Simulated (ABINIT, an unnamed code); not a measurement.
**Converging GW for SnS2 (P-3m1) in ABINIT**

Aim: raise bands and screening cutoff together for SnS2 (P-3m1) and follow gap and time.

Main program and level: ABINIT 10.8.3; PBE and many-body steps on it, plane waves.

## Step 1: Set-up

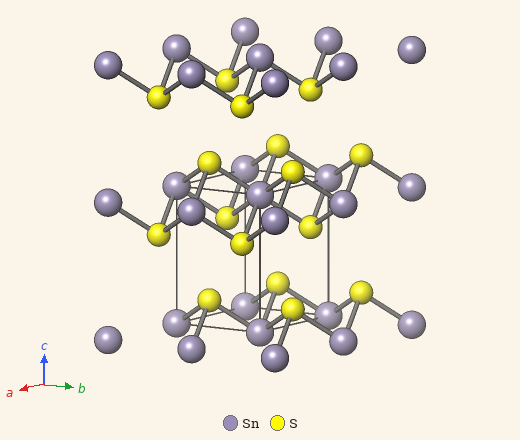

The cell as given, from a free direction (tin purple, sulfur yellow). 2×2×2 cells are drawn. Bonds to atoms that aren't drawn are left out. Some periodic images of atoms are drawn too.

 The runs that relaxed it are not among those shown.

## Step 2: Empty states on the mesh, 3×3×2 mesh, 460 bands

This step: ABINIT 10.8.3; DFT, PBE, plane waves, norm-conserving pseudopotentials.

The sums over transitions need many empty states on a uniform mesh; this step solves for them.

The input, run.abi:

```
acell 3*1.0 Angstrom
rprim 
  3.645599877581 0.000000028408 0.000000000000
  -1.822799963392 3.157182091815 0.000000000000
  0.000000000000 0.000000000000 5.893400000000
ntypat 2
znucl 50 16
natom 3
typat 1 2 2
xred 
  -0.000000000000 0.000000000000 0.000000000000
  0.333333333333 0.666666666667 0.252241545298
  0.666666666667 0.333333333333 0.747758454702
pp_dirpath "pseudos"
pseudos "Sn.upf, S.upf"
ecut 38
ngkpt 3 3 2
nshiftk 1
shiftk 0 0 0
kptopt 1
chksymbreak 0
irdden 1
istwfk *1
nband 460
prtvol 0
optdriver 6
gwr_task "HDIAGO"
paral_kgb 0
occopt 1
indata_prefix "in"
outdata_prefix "out"
tmpdata_prefix "tmp"
```

Run with:

```console
OMP_NUM_THREADS=1 mpirun -n 8 abinit run.abi > log
```

Output:

```text
.Version 10.8.3 of ABINIT. v10.8.2 released Aug 2026.

 Symmetries : space group P-3 m 1 (#164); Bravais hP (primitive hexag.)
[... echo of the input left out ...]
== DATASET  1 ==================================================================
-   mpi_nproc: 8, omp_nthreads: 1 (-1 if OMP is not activated)

--- !DatasetInfo
iteration_state: {dtset: 1, }
dimensions: {natom: 3, nkpt: 6, mband: 460, nsppol: 1, nspinor: 1, nspden: 1, mpw: 5179, }
cutoff_energies: {ecut:  38.0, pawecutdg:  -1.0, }
[...]
Indirect band gap semiconductor
 Fundamental gap:     1.876 (eV)
   VBM:     4.746 (eV) at k: [ 0.0000E+00,  0.0000E+00,  0.0000E+00]
   CBM:     6.622 (eV) at k: [ 3.3333E-01,  0.0000E+00,  5.0000E-01]
 Direct gap:         1.925 (eV) at k: [ 0.0000E+00,  0.0000E+00,  0.0000E+00]

== END DATASET(S) ==============================================================
================================================================================

 -outvars: echo values of variables after computation  --------
           etotal      0.0000000000E+00
            nband         460
             nkpt           6
          spgroup         164
 [... the other variables as echoed above ...]

 Calculation completed.
```

It took 94 s on 8 MPI ranks of Intel Xeon 6975P-C (Granite Rapids), shared host; peak memory 11 GiB; 12 min of CPU time.

This step gave:

* gap: 1.876 eV
* k of the valence top: 0, 0, 0
* k of the conduction bottom: 0.3333, 0, 0.5
* least direct gap: 1.925 eV
* k points computed: 6
* lowest point of the top converged band, above the valence top: 187.8939 eV

On this mesh the gap is 1.876 eV.

The density comes from a self-consistent run that is not shown.

## Step 3: Screening, 3×3×2 mesh, 71 bands, screening to 95.2 eV

The RPA dielectric matrix is built and inverted for each q.

This step: RPA screening on PBE, plane waves, norm-conserving pseudopotentials.

Edit run.abi of step 2 so:

```diff
@@ -21,10 +21,11 @@
 chksymbreak 0
-irdden 1
 istwfk *1
-nband 460
-prtvol 0
-optdriver 6
-gwr_task "HDIAGO"
-paral_kgb 0
 occopt 1
+irdwfk 1
+optdriver 3
+nband 71
+ecuteps 3.5
+inclvkb 2
+awtr 1
+symchi 1
 indata_prefix "in"
```

Output:

```text
.Version 10.8.3 of ABINIT. v10.8.2 released Aug 2026.

 Symmetries : space group P-3 m 1 (#164); Bravais hP (primitive hexag.)
[... echo of the input left out ...]
== DATASET  1 ==================================================================
-   mpi_nproc: 8, omp_nthreads: 1 (-1 if OMP is not activated)

--- !DatasetInfo
iteration_state: {dtset: 1, }
dimensions: {natom: 3, nkpt: 6, mband: 71, nsppol: 1, nspinor: 1, nspden: 1, mpw: 5179, }
cutoff_energies: {ecut:  38.0, pawecutdg:  -1.0, }
electrons: {nelect:   3.40000000E+01, charge:   0.00000000E+00, occopt:   1.00000000E+00, tsmear:   1.00000000E-02, }

 SCREENING: Calculation of the susceptibility and dielectric matrices

 Based on a program developped by R.W. Godby, V. Olevano, G. Onida, and L. Reining.
 Incorporated in ABINIT by V. Olevano, G.-M. Rignanese, and M. Torrent.
.Using double precision arithmetic ; gwpc =  8

[... cell and pseudopotentials left out ...]
--------------------------------------------------------------------------------

 ==== K-mesh for the wavefunctions ====
 Number of points in the irreducible wedge :     6
[... list of points left out ...]
 Together with 12 symmetry operations and time-reversal symmetry
 yields    18 points in the full Brillouin Zone.

 ==== Q-mesh for the screening function ====
 Number of points in the irreducible wedge :     6
[... list of points left out ...]
 Together with 12 symmetry operations and time-reversal symmetry
 yields    18 points in the full Brillouin Zone.

 setmesh: FFT mesh size selected  =    24x   24x   40
          total number of points  =        23040

 vcoul_init : cutoff-mode = AUXILIARY_FUNCTION
 q-points for optical limit:   1
     1)      0.000010    0.000020    0.000030

- screening: taking advantage of time-reversal symmetry
- Maximum band index for partially occupied states nbvw = 17
- Remaining bands to be divided among processors   nbcw = 54
- Number of bands treated by each node ~6

 Number of electrons calculated from density =   34.0000; Expected =   34.0000
 average of density, n =  0.074276
 r_s =    1.4758
 omega_plasma =   26.2893 [eV]

 calculating chi0 at frequencies [eV] :
  1    0.000000E+00    0.000000E+00
  2    0.000000E+00    2.628933E+01

--------------------------------------------------------------------------------
  q-point number  1        q = ( 0.000000, 0.000000, 0.000000) [r.l.u.]
--------------------------------------------------------------------------------
[... chi0 elements left out ...]
 For q-point:  0.000010 0.000020 0.000030
  dielectric constant =  11.3633
  dielectric constant without local fields =  13.2375

  Average fulfillment of the sum rule on Im[epsilon] for q-point    1 :     46.59  [%]
[... wings left out ...]
  q-point number  2        q = ( 0.333333, 0.000000, 0.000000) [r.l.u.]
--------------------------------------------------------------------------------
[... chi0 elements left out ...]
  Average fulfillment of the sum rule on Im[epsilon] for q-point    2 :     52.08  [%]

 [... 4 further q-points ...]
```

Run time: 10 s. Hardware: 8 MPI ranks; peak memory 1.2 GiB; 79 s of CPU time.

Numbers from this step:

- ε∞ with local fields, on this mesh, along the program's q direction: 11.36
- the same without local fields: 13.24
- plasma frequency: 26.29 eV
- plane waves in the screening matrix: 135

Local fields lower ε∞ by 14 %. On a Γ-centred mesh this coarse the value itself is usually too large, while a short band sum pulls it down.

## Step 4: 71 bands, 95.2 eV

The self-energy is evaluated for the states that the input lists, and the levels follow from it, in one-shot runs by the linearised quasiparticle equation.

This step: G0W0 on PBE, plane waves, norm-conserving pseudopotentials.

Edit run.abi of step 3 so:

```diff
@@ -24,8 +24,17 @@
 irdwfk 1
-optdriver 3
+optdriver 4
 nband 71
+gwcalctyp 0
+ecutsigx 38
+symsigma 1
+nkptgw 2
+kptgw 
+  0.0000000000 0.0000000000 0.0000000000
+  0.3333333333 0.0000000000 0.5000000000
+bdgw 
+  15 19
+  16 19
 ecuteps 3.5
-inclvkb 2
-awtr 1
-symchi 1
+irdscr 1
+ppmodel 1
 indata_prefix "in"
```

Output:

```text
.Version 10.8.3 of ABINIT. v10.8.2 released Aug 2026.

 Symmetries : space group P-3 m 1 (#164); Bravais hP (primitive hexag.)
[... echo of the input left out ...]
== DATASET  1 ==================================================================
-   mpi_nproc: 8, omp_nthreads: 1 (-1 if OMP is not activated)

--- !DatasetInfo
iteration_state: {dtset: 1, }
dimensions: {natom: 3, nkpt: 6, mband: 71, nsppol: 1, nspinor: 1, nspden: 1, mpw: 5179, }
cutoff_energies: {ecut:  38.0, pawecutdg:  -1.0, }
electrons: {nelect:   3.40000000E+01, charge:   0.00000000E+00, occopt:   1.00000000E+00, tsmear:   1.00000000E-02, }

 SIGMA: Calculation of the GW corrections

 Based on a program developped by R.W. Godby, V. Olevano, G. Onida, and L. Reining.
 Incorporated in ABINIT by V. Olevano, G.-M. Rignanese, and M. Torrent.
.Using double precision arithmetic ; gwpc =  8

[... cell and pseudopotentials left out ...]
--------------------------------------------------------------------------------

 ==== K-mesh for the wavefunctions ====
 Number of points in the irreducible wedge :     6
[... list of points left out ...]
 Together with 12 symmetry operations and time-reversal symmetry
 yields    18 points in the full Brillouin Zone.

 ==== Q-mesh for screening function ====
 Number of points in the irreducible wedge :     6
[... list of points left out ...]
 Together with 12 symmetry operations and time-reversal symmetry
 yields    18 points in the full Brillouin Zone.

 vcoul_init : cutoff-mode = AUXILIARY_FUNCTION
 q-points for optical limit:   1
     1)      0.000010    0.000020    0.000030
 setmesh: FFT mesh size selected  =    36x   36x   64
          total number of points  =        82944

 Number of electrons calculated from density =   34.0000; Expected =   34.0000
 average of density, n =  0.074276
 r_s =    1.4758
 omega_plasma =   26.2893 [eV]

 === KS Band Gaps ===
  >>>> For spin  1
   Minimum direct gap =   1.9251 [eV], located at k-point      :   0.0000  0.0000  0.0000
   Fundamental gap    =   1.8758 [eV], Top of valence bands at :   0.0000  0.0000  0.0000
                                       Bottom of conduction at :   0.3333  0.0000  0.5000
 SIGMA fundamental parameters:
 PLASMON POLE MODEL  1
 number of plane-waves for SigmaX                 5179
 number of plane-waves for SigmaC and W            135
 number of plane-waves for wavefunctions          5179
 number of bands                                    71
 number of independent spin polarizations            1
 number of spinorial components                      1
 number of k-points in IBZ                           6
 number of q-points in IBZ                           6
 number of symmetry operations                      12
 number of k-points in BZ                           18
 number of q-points in BZ                           18
 number of frequencies for dSigma/dE                 9
 frequency step for dSigma/dE [eV]                0.25
 number of omega for Sigma on real axis              0
 max omega for Sigma on real axis  [eV]           0.00
 zcut for avoiding poles [eV]                     0.10

 EPSILON^-1 parameters (SCR file):
 dimension of the eps^-1 matrix on file            135
 dimension of the eps^-1 matrix used               135
 number of plane-waves for wavefunctions          5179
 number of bands                                    71
 number of q-points in IBZ                           6
 number of frequencies                               2
 number of real frequencies                          1
 number of imag frequencies                          1

 matrix elements of self-energy operator (all in [eV])

 Perturbative Calculation

--- !SelfEnergy_ee
iteration_state: {dtset: 1, }
kpoint     : [   0.000,    0.000,    0.000, ]
spin       : 1
KS_gap     :    1.925
QP_gap     :    2.830
Delta_QP_KS:    0.905
data: !SigmaeeData |
     Band     E0 <VxcDFT>   SigX SigC(E0)      Z dSigC/dE  Sig(E)    E-E0       E
       15   4.422 -13.639 -16.287   2.504   0.772  -0.295 -13.750  -0.111   4.311
       16   4.422 -13.639 -16.287   2.504   0.772  -0.295 -13.750  -0.111   4.311
       17   4.746 -13.501 -16.067   2.444   0.773  -0.294 -13.596  -0.095   4.652
       18   6.671 -13.073  -8.875  -3.184   0.799  -0.251 -12.263   0.810   7.482
       19   8.465 -10.906  -6.206  -3.886   0.810  -0.235 -10.247   0.659   9.124

--- !SelfEnergy_ee
iteration_state: {dtset: 1, }
kpoint     : [   0.333,    0.000,    0.500, ]
spin       : 1
KS_gap     :    2.378
QP_gap     :    3.301
Delta_QP_KS:    0.922
data: !SigmaeeData |
     Band     E0 <VxcDFT>   SigX SigC(E0)      Z dSigC/dE  Sig(E)    E-E0       E
       16   3.697 -12.715 -15.587   2.597   0.773  -0.293 -12.928  -0.212   3.485
       17   4.244 -13.340 -16.039   2.507   0.772  -0.295 -13.488  -0.148   4.095
       18   6.622 -12.867  -8.977  -2.919   0.797  -0.255 -12.093   0.774   7.396
       19   9.731 -11.008  -6.283  -3.919   0.804  -0.244 -10.360   0.648  10.379

== END DATASET(S) ==============================================================
================================================================================

 -outvars: echo values of variables after computation  --------
           etotal      0.0000000000E+00
            nband          71
             nkpt           6
          spgroup         164
 [... the other variables as echoed above ...]

 Calculation completed.
```

The job ended after 3.8 s (8 MPI ranks; peak memory 0.9 GiB; 28 s of CPU time).

Numbers from this step:

```yaml
g0w0_gap_on_the_points_computed: 2.744 eV
starting_gap_on_the_mesh: 1.876 eV
k_of_the_valence_top: 0, 0, 0
k_of_the_conduction_bottom: 0.3333, 0, 0.5
z_at_the_valence_top: 0.773
z_at_the_conduction_bottom: 0.797
least_direct_g0w0_gap_on_the_computed_points: 2.83 eV
```

The gap on the mesh goes from 1.88 eV to 2.74 eV, a correction of +0.87 eV.

## Step 5: Screening, 3×3×2 mesh, 194 bands, screening to 176.9 eV

This step: RPA screening on PBE, plane waves, norm-conserving pseudopotentials.

Edit run.abi of step 4 so:

```diff
@@ -24,17 +24,8 @@
 irdwfk 1
-optdriver 4
-nband 71
-gwcalctyp 0
-ecutsigx 38
-symsigma 1
-nkptgw 2
-kptgw 
-  0.0000000000 0.0000000000 0.0000000000
-  0.3333333333 0.0000000000 0.5000000000
-bdgw 
-  15 19
-  16 19
-ecuteps 3.5
-irdscr 1
-ppmodel 1
+optdriver 3
+nband 194
+ecuteps 6.5
+inclvkb 2
+awtr 1
+symchi 1
 indata_prefix "in"
```

Output:

```text
.Version 10.8.3 of ABINIT. v10.8.2 released Aug 2026.

 Symmetries : space group P-3 m 1 (#164); Bravais hP (primitive hexag.)
[... echo of the input left out ...]
== DATASET  1 ==================================================================
-   mpi_nproc: 8, omp_nthreads: 1 (-1 if OMP is not activated)

--- !DatasetInfo
iteration_state: {dtset: 1, }
dimensions: {natom: 3, nkpt: 6, mband: 194, nsppol: 1, nspinor: 1, nspden: 1, mpw: 5179, }
cutoff_energies: {ecut:  38.0, pawecutdg:  -1.0, }
electrons: {nelect:   3.40000000E+01, charge:   0.00000000E+00, occopt:   1.00000000E+00, tsmear:   1.00000000E-02, }

 SCREENING: Calculation of the susceptibility and dielectric matrices

 Based on a program developped by R.W. Godby, V. Olevano, G. Onida, and L. Reining.
 Incorporated in ABINIT by V. Olevano, G.-M. Rignanese, and M. Torrent.
.Using double precision arithmetic ; gwpc =  8

[... cell and pseudopotentials left out ...]
--------------------------------------------------------------------------------

 ==== K-mesh for the wavefunctions ====
 Number of points in the irreducible wedge :     6
[... list of points left out ...]
 Together with 12 symmetry operations and time-reversal symmetry
 yields    18 points in the full Brillouin Zone.

 ==== Q-mesh for the screening function ====
 Number of points in the irreducible wedge :     6
[... list of points left out ...]
 Together with 12 symmetry operations and time-reversal symmetry
 yields    18 points in the full Brillouin Zone.

 setmesh: FFT mesh size selected  =    24x   24x   45
          total number of points  =        25920

 vcoul_init : cutoff-mode = AUXILIARY_FUNCTION
 q-points for optical limit:   1
     1)      0.000010    0.000020    0.000030

- screening: taking advantage of time-reversal symmetry
- Maximum band index for partially occupied states nbvw = 17
- Remaining bands to be divided among processors   nbcw = 177
- Number of bands treated by each node ~22

 Number of electrons calculated from density =   34.0000; Expected =   34.0000
 average of density, n =  0.074276
 r_s =    1.4758
 omega_plasma =   26.2893 [eV]

 calculating chi0 at frequencies [eV] :
  1    0.000000E+00    0.000000E+00
  2    0.000000E+00    2.628933E+01

--------------------------------------------------------------------------------
  q-point number  1        q = ( 0.000000, 0.000000, 0.000000) [r.l.u.]
--------------------------------------------------------------------------------
[... chi0 elements left out ...]
 For q-point:  0.000010 0.000020 0.000030
  dielectric constant =  11.3893
  dielectric constant without local fields =  13.2616

  Average fulfillment of the sum rule on Im[epsilon] for q-point    1 :     75.04  [%]
[... wings left out ...]
  q-point number  2        q = ( 0.333333, 0.000000, 0.000000) [r.l.u.]
--------------------------------------------------------------------------------
[... chi0 elements left out ...]
  Average fulfillment of the sum rule on Im[epsilon] for q-point    2 :     78.69  [%]

 [... 4 further q-points ...]
```

Run time: 29 s. Hardware: 8 MPI ranks; peak memory 1.6 GiB; 3.8 min of CPU time.

This step gave:

```
ε∞ with local fields, on this mesh, along the program's q direction : 11.39
the same without local fields                                       : 13.26
plasma frequency                                                    : 26.29 eV
plane waves in the screening matrix                                 : 373
```

(Part 1 of 2 ends here.)

[Paths, hosts, dates, memory and timing lines, banners, echoed tables and standing remarks are left out of the program output.]

[Logs are printed without paths, hosts, clocks, repeated set-up lines and the standing remarks that a program may print on its own settings, such as how far it seeks lower states.]

[Runs of the session that timed out or met a known fault of the program may be left out.]

[Hosts, paths, dates, database ids (printed as entryN), source tags and the programs' standing remarks are cut or masked in the printed files.]

[G0W0 gaps are taken among the corrected bands and points alone; a level outside them can change the order at an edge.]

[Where the unnamed code stands beside ABINIT at settings called matched, ABINIT's density can come from a denser mesh and the files from another edition; pairs whose starting gaps differed by over 0.03 eV were left out, so agreement reads better than it is.]
